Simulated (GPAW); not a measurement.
# X-ray absorption near the Ga K edge of GaN in polarised light

GaN in the hexagonal space group P6₃mc; a = 3.180 Å and c = 5.166 Å. Nearest to the absorbing atom are four N at 1.94 Å. The Ga K edge was computed with revPBE in GPAW, from dipole transitions into the empty bands. One of the 12 atoms of the repeated cell carries a full core hole. Each line is drawn as a Gaussian of 1.82 eV full width that widens to 3.5 eV at 25 eV.

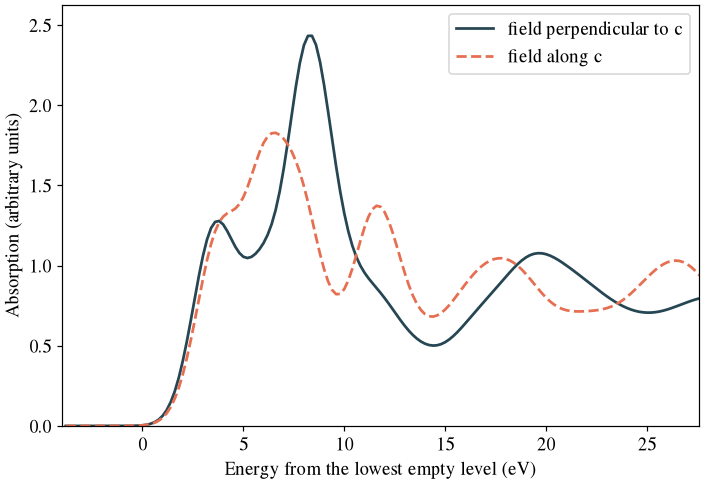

The highest maximum belongs to the field perpendicular to c, at 8.3 eV; the curve for the field along c peaks at 6.5 eV with 75 % of that height. At a K edge the field picks out the empty p states that point along it, so the difference shows how these are oriented. The curves are means over the equivalent atoms of the cell. Only 5.5 Å part a hole from its images, so a larger cell could change the shape somewhat.

Measured cost of the runs behind these results (GPAW, revPBE, GaN, cutoff 500 eV), all on 4 MPI ranks of Intel Xeon Platinum 8259CL at 2.50GHz (Skylake/Cascade Lake), shared host:

| run | atoms | k-mesh | spectrum's k-mesh | empty bands | core hole | wall time |
| --- | --- | --- | --- | --- | --- | --- |
| SCF | 4 | 9×9×5 | – | – | – | 25 s |
| core-level spectrum | 12 | 4×4×4 | 5×5×5 | 84 | FCH | 2.4 min |
